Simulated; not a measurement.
# H₂O (triplet): one geometry, many settings at distance H1–H2 along a hydrogen transfer = 1.112 Å

What do other methods and options give for H₂O (triplet) at this geometry, and how long do they take?

Computed with an electronic-structure code, Gaussian basis. Level: the settings change from run to run.

4 further runs of the same task are left out: 4 that didn't finish.

### Step 1. The system

The geometry derives from fragments relaxed apart (PBE0/def2-TZVP) and kept rigid, so it is no stationary point. A hydrogen atom is moved between rigid fragments.

3 atoms, charge 0, spin multiplicity 3.

Atoms are counted from 1 here; the program's logs count them from 0.

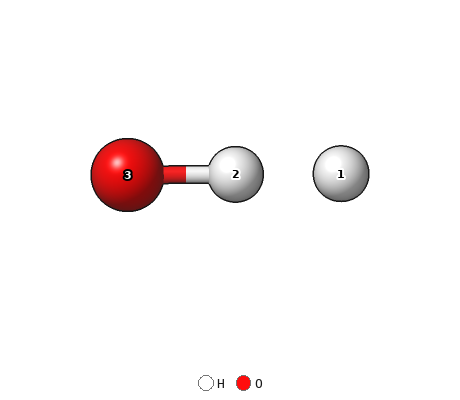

The geometry (hydrogen white, oxygen red); atoms are numbered from 1 in the order of the file.

### Step 2. MP2 on UHF/6-31G

File in.yaml:

```yaml
crystal:
  periodic: [false, false, false]
  atoms:
    - {symbol: H, position_ang: [0.000000, 0.000000, -1.120333]}
    - {symbol: H, position_ang: [0.000000, 0.000000, -0.008333]}
    - {symbol: O, position_ang: [0.000000, 0.000000, 1.128667]}
basis:
  gaussian: {orbitals: 6-31G}
magnetization: {spin_polarized: true, initial_magnetization: 2}
correlation: {method: mp2, electrons: outside_noble_gas}
```

The run is started by

```bash
$ dft run in.yaml --threads 1 --pin off --events-out ev --progress --plain --max-ram 2393MiB
```

Output:

```text
Functional definition: HF
  name "HF"
  cite "Fock, Z. Phys. 61, 126 (1930) doi:10.1007/BF01340294"
  parent pbe
  exchange = exact_x
  correlation = 0
139 factors; integrals over basis functions are off by at most 6.3e-4 eV
mean field evaluation 1: about -2062.9272 eV, gradient 8.9e0 eV
mean field evaluation 2: about -2062.9319 eV, gradient 8.9e0 eV
mean field evaluation 4: about -2063.6898 eV, gradient 1.9e0 eV
mean field evaluation 8: about -2063.7391 eV, gradient 6.8e-5 eV
mean field evaluation 16: about -2063.7384 eV, gradient 2.8e-1 eV
mean field evaluation 32: about -2062.0104 eV, gradient 8.6e-1 eV
mean field -2063.73907238 eV, -75.8410120574 hartree, gradient 1.8e-6 eV, S^2 2.061792; 6 other end points of the search recorded, 0 dependent functions left out
1 core orbitals not correlated: weight in the atoms' cores, before any rotation towards them, 1.000 or more for the frozen orbitals, at most 0.000 for the correlated occupied ones
reference -2063.73907238 eV, -75.8410120574 hartree; 5, 3 occupied and 7, 9 virtual orbitals, 139 factors
second order -2.38318245 eV of doubles, -0.00000000 eV of singles
Total energy: -2066.12225483 eV, -75.9285923971 hartree
```

Run time: 0.09 s. Hardware: 1 thread of Arm Neoverse V1, shared host.

From the report: ⟨S²⟩ of the determinant 2.062 (pure triplet: 2.00).

### Step 3. MRCISD+Q(4,3)/6-31G

File in.yaml:

```yaml
crystal:
  periodic: [false, false, false]
  atoms:
    - {symbol: H, position_ang: [0.000000, 0.000000, -1.120333]}
    - {symbol: H, position_ang: [0.000000, 0.000000, -0.008333]}
    - {symbol: O, position_ang: [0.000000, 0.000000, 1.128667]}
basis:
  gaussian: {orbitals: 6-31G, point_charges: [{charge: -1.00, position_ang: [3.964, -0.977, 0.766]}]}
magnetization: {spin_polarized: false, initial_magnetization: 2}
correlation: {method: fic_mrcisd_q, electrons: outside_noble_gas, active_space: {window: {electrons: 4, orbitals: 3}}}
```

Same command.

Output:

```text
Functional definition: HF
  name "HF"
  cite "Fock, Z. Phys. 61, 126 (1930) doi:10.1007/BF01340294"
  parent pbe
  exchange = exact_x
  correlation = 0
139 factors; integrals over basis functions are off by at most 6.3e-4 eV
mean field evaluation 1: about -2062.7608 eV, gradient 1.1e1 eV
mean field evaluation 2: about -2062.7624 eV, gradient 1.1e1 eV
mean field evaluation 4: about -2063.3292 eV, gradient 2.2e0 eV
mean field evaluation 8: about -2063.3729 eV, gradient 1.2e-1 eV
mean field evaluation 16: about -2063.3481 eV, gradient 3.5e-1 eV
mean field evaluation 32: about -2063.2734 eV, gradient 1.4e0 eV
mean field evaluation 64: about -2063.3735 eV, gradient 9.0e-3 eV
mean field -2063.37354790 eV, -75.8275792806 hartree, gradient 3.6e-6 eV, S^2 2.000000; 7 other end points of the search recorded, 0 dependent functions left out
reference -2063.37354790 eV, -75.8275792806 hartree; 6, 4 occupied and 7, 9 virtual orbitals, 139 factors
state -2063.37354790 eV, -75.8275792806 hartree
contracted CI cycle   1: correlation 0.00000000 eV, 0.0000000000 hartree, residual 1.57e1 eV
contracted CI cycle   2: correlation -2.92157768 eV, -0.1073659993 hartree, residual 2.73e0 eV
contracted CI cycle   3: correlation -3.06679876 eV, -0.1127027758 hartree, residual 9.53e-1 eV
contracted CI cycle   4: correlation -3.08521655 eV, -0.1133796170 hartree, residual 3.38e-1 eV
contracted CI cycle   5: correlation -3.08882744 eV, -0.1135123147 hartree, residual 1.72e-1 eV
contracted CI cycle   6: correlation -3.08945846 eV, -0.1135355041 hartree, residual 6.51e-2 eV
contracted CI cycle   7: correlation -3.08952555 eV, -0.1135379699 hartree, residual 1.61e-2 eV
contracted CI cycle   8: correlation -3.08952982 eV, -0.1135381266 hartree, residual 4.38e-3 eV
contracted CI cycle   9: correlation -3.08953010 eV, -0.1135381372 hartree, residual 1.26e-3 eV
state -2063.37354790 eV, -75.8275792806 hartree; corrected -2066.63844498 eV, -75.9475620351 hartree
WARN: 1 active orbitals are nearly empty or full. The corrections depend on them more than the energy does, and are more stable in an active space without them
Total energy: -2066.63844498 eV, -75.9475620351 hartree
```

Wall time 0.24 s (1 thread of Arm Neoverse V1, shared host).

From the report: 9 determinants; active occupations 2.00, 1.00, 1.00. The report marks this result as in doubt.

### Step 4. NEVPT4(SD)(4,5)/6-31G

File in.yaml:

```yaml
crystal:
  periodic: [false, false, false]
  atoms:
    - {symbol: H, position_ang: [0.000000, 0.000000, -1.120333]}
    - {symbol: H, position_ang: [0.000000, 0.000000, -0.008333]}
    - {symbol: O, position_ang: [0.000000, 0.000000, 1.128667]}
basis:
  gaussian: {orbitals: 6-31G}
magnetization: {spin_polarized: false, initial_magnetization: 2}
correlation: {method: fic_nevpt4_sd, electrons: outside_noble_gas, active_space: {window: {electrons: 4, orbitals: 5}}}
```

The command is unchanged.

Output:

```text
Functional definition: HF
  name "HF"
  cite "Fock, Z. Phys. 61, 126 (1930) doi:10.1007/BF01340294"
  parent pbe
  exchange = exact_x
  correlation = 0
139 factors; integrals over basis functions are off by at most 6.3e-4 eV
mean field evaluation 1: about -2062.7242 eV, gradient 1.1e1 eV
mean field evaluation 2: about -2062.7258 eV, gradient 1.1e1 eV
mean field evaluation 4: about -2063.3027 eV, gradient 2.2e0 eV
mean field evaluation 8: about -2063.3462 eV, gradient 1.1e-1 eV
mean field evaluation 16: about -2061.8188 eV, gradient 3.4e0 eV
mean field evaluation 32: about -2061.9230 eV, gradient 8.6e-1 eV
mean field -2063.34628902 eV, -75.8265775351 hartree, gradient 2.9e-6 eV, S^2 2.000000; 6 other end points of the search recorded, 0 dependent functions left out
reference -2063.34628902 eV, -75.8265775351 hartree; 6, 4 occupied and 7, 9 virtual orbitals, 139 factors
state -2064.58400307 eV, -75.8720626875 hartree
state -2064.58400307 eV, -75.8720626875 hartree; corrected -2066.54014232 eV, -75.9439494791 hartree
Total energy: -2066.54014232 eV, -75.9439494791 hartree
```

Wall time 0.79 s (1 thread of Arm Neoverse V1, shared host).

From the report: 48 determinants; active occupations 1.95, 1.00, 1.00, 0.04, 0.00.

### Step 5. CCSDT(Q)/B on ROHF/6-31G

in.yaml, as its differences from that of step 4:

```diff
@@ -9,2 +9,3 @@
 magnetization: {spin_polarized: false, initial_magnetization: 2}
-correlation: {method: fic_nevpt4_sd, electrons: outside_noble_gas, active_space: {window: {electrons: 4, orbitals: 5}}}
+correlation: {method: ccsdt_q_b, electrons: outside_noble_gas}
+scf: {lower_state_search: off}
```

Launched as before.

Output:

```text
Functional definition: HF
  name "HF"
  cite "Fock, Z. Phys. 61, 126 (1930) doi:10.1007/BF01340294"
  parent pbe
  exchange = exact_x
  correlation = 0
these checks for a lower state are left out or cut short: stability, starts, cluster_reference, orbital_swaps, neighbouring_geometries, increment
210 factors; integrals over basis functions are off by at most 2.5e-8 eV
mean field evaluation 1: about -2062.7242 eV, gradient 1.1e1 eV
mean field evaluation 2: about -2062.7259 eV, gradient 1.1e1 eV
mean field evaluation 4: about -2063.3028 eV, gradient 2.2e0 eV
mean field evaluation 8: about -2063.3462 eV, gradient 1.1e-1 eV
mean field -2063.34633937 eV, -75.8265793855 hartree, gradient 2.9e-6 eV, S^2 2.000000; 0 other end points of the search recorded, 0 dependent functions left out
1 core orbitals not correlated: weight in the atoms' cores, before any rotation towards them, 1.000 or more for the frozen orbitals, at most 0.000 for the correlated occupied ones
reference -2063.34633937 eV, -75.8265793855 hartree; 5, 3 occupied and 7, 9 virtual orbitals, 210 factors
second order -2.68796732 eV of doubles, -0.13237666 eV of singles
cycle   1  -3.01564746 eV  change   -1.9e-1 eV  update   5.0e-2
cycle   2  -3.17568361 eV  change   -1.6e-1 eV  update   2.4e-2
cycle   3  -3.23392157 eV  change   -5.8e-2 eV  update   1.6e-2
cycle   4  -3.23258775 eV  change    1.3e-3 eV  update   7.5e-3
cycle   5  -3.23366601 eV  change   -1.1e-3 eV  update   2.4e-3
cycle   6  -3.23482058 eV  change   -1.2e-3 eV  update   8.3e-4
cycle   7  -3.23484599 eV  change   -2.5e-5 eV  update   2.6e-4
cycle   8  -3.23489215 eV  change   -4.6e-5 eV  update   1.2e-4
cycle   9  -3.23490859 eV  change   -1.6e-5 eV  update   5.1e-5
cycle  10  -3.23489115 eV  change    1.7e-5 eV  update   2.3e-5
cycle  11  -3.23489533 eV  change   -4.2e-6 eV  update   1.2e-5
cycle  12  -3.23489080 eV  change    4.5e-6 eV  update   5.4e-6
cycle  13  -3.23488789 eV  change    2.9e-6 eV  update   1.6e-6
cycle  14  -3.23488736 eV  change    5.3e-7 eV  update   5.3e-7
perturbative correction -0.00732525 eV, -0.0002691978 hartree
Total energy: -2066.58855198 eV, -75.9457285012 hartree
Checks for a lower state left out: stability, starts, cluster_reference, orbital_swaps, neighbouring_geometries, increment
```

Run time: 2.2 s. Hardware: 1 thread of Arm Neoverse V1, shared host.

From the report: correlation -3.2422 eV; T1 0.033; largest double amplitude 0.09.

### Step 6. MRCISD+Q(relaxed)(2,3)/def2-mTZVP

File in.yaml:

```yaml
crystal:
  periodic: [false, false, false]
  atoms:
    - {symbol: H, position_ang: [0.000000, 0.000000, -1.120333]}
    - {symbol: H, position_ang: [0.000000, 0.000000, -0.008333]}
    - {symbol: O, position_ang: [0.000000, 0.000000, 1.128667]}
basis:
  gaussian: {orbitals: def2-mTZVP}
magnetization: {spin_polarized: false, initial_magnetization: 2}
hamiltonian: {pseudopotentials: {relativity: none}}
correlation: {method: fic_mrcisd_q_relaxed, electrons: outside_noble_gas, active_space: {window: {electrons: 2, orbitals: 3}}}
accuracy: high
```

The command is unchanged.

Output:

```text
Functional definition: HF
  name "HF"
  cite "Fock, Z. Phys. 61, 126 (1930) doi:10.1007/BF01340294"
  parent pbe
  exchange = exact_x
  correlation = 0
488 factors; integrals over basis functions are off by at most 3.8e-9 eV
mean field evaluation 1: about -2063.8795 eV, gradient 1.2e1 eV
mean field evaluation 2: about -2063.8798 eV, gradient 1.2e1 eV
mean field evaluation 4: about -2064.5762 eV, gradient 2.9e0 eV
mean field evaluation 8: about -2064.6531 eV, gradient 1.2e-1 eV
mean field evaluation 16: about -2062.9656 eV, gradient 3.9e0 eV
mean field evaluation 32: about -2064.6532 eV, gradient 1.1e-8 eV
mean field -2064.65324404 eV, -75.8746072463 hartree, gradient 2.6e-8 eV, S^2 2.000000; 6 other end points of the search recorded, 0 dependent functions left out
reference -2064.65324404 eV, -75.8746072463 hartree; 6, 4 occupied and 24, 26 virtual orbitals, 488 factors
state -2064.65324404 eV, -75.8746072463 hartree
contracted CI cycle   1: correlation 0.00000000 eV, 0.0000000000 hartree, residual 2.42e1 eV
contracted CI cycle   2: correlation -4.91589851 eV, -0.1806559380 hartree, residual 3.32e0 eV
contracted CI cycle   3: correlation -5.06636993 eV, -0.1861856608 hartree, residual 1.04e0 eV
contracted CI cycle   4: correlation -5.08333053 eV, -0.1868089513 hartree, residual 3.43e-1 eV
contracted CI cycle   5: correlation -5.08563561 eV, -0.1868936614 hartree, residual 1.63e-1 eV
contracted CI cycle   6: correlation -5.08607133 eV, -0.1869096740 hartree, residual 5.66e-2 eV
contracted CI cycle   7: correlation -5.08611872 eV, -0.1869114155 hartree, residual 1.74e-2 eV
contracted CI cycle   8: correlation -5.08612230 eV, -0.1869115471 hartree, residual 4.30e-3 eV
contracted CI cycle   9: correlation -5.08612251 eV, -0.1869115546 hartree, residual 1.00e-3 eV
contracted CI cycle  10: correlation -5.08612252 eV, -0.1869115550 hartree, residual 2.82e-4 eV
contracted CI cycle  11: correlation -5.08612252 eV, -0.1869115551 hartree, residual 7.36e-5 eV
contracted CI cycle  12: correlation -5.08612252 eV, -0.1869115551 hartree, residual 2.07e-5 eV
contracted CI cycle  13: correlation -5.08612252 eV, -0.1869115551 hartree, residual 5.61e-6 eV
contracted CI cycle  14: correlation -5.08612252 eV, -0.1869115551 hartree, residual 1.59e-6 eV
state -2064.65324404 eV, -75.8746072463 hartree; corrected -2070.07851705 eV, -76.0739823520 hartree
WARN: 1 active orbitals are nearly empty or full. The corrections depend on them more than the energy does, and are more stable in an active space without them
Total energy: -2070.07851705 eV, -76.0739823520 hartree
```

Run time: 1.1 s. Hardware: 1 thread of Arm Neoverse V1, shared host.

From the report: 4 determinants; active occupations 1.00, 1.00, 0.00. The report marks this result as in doubt.

(Continued in part 2 of 2.)
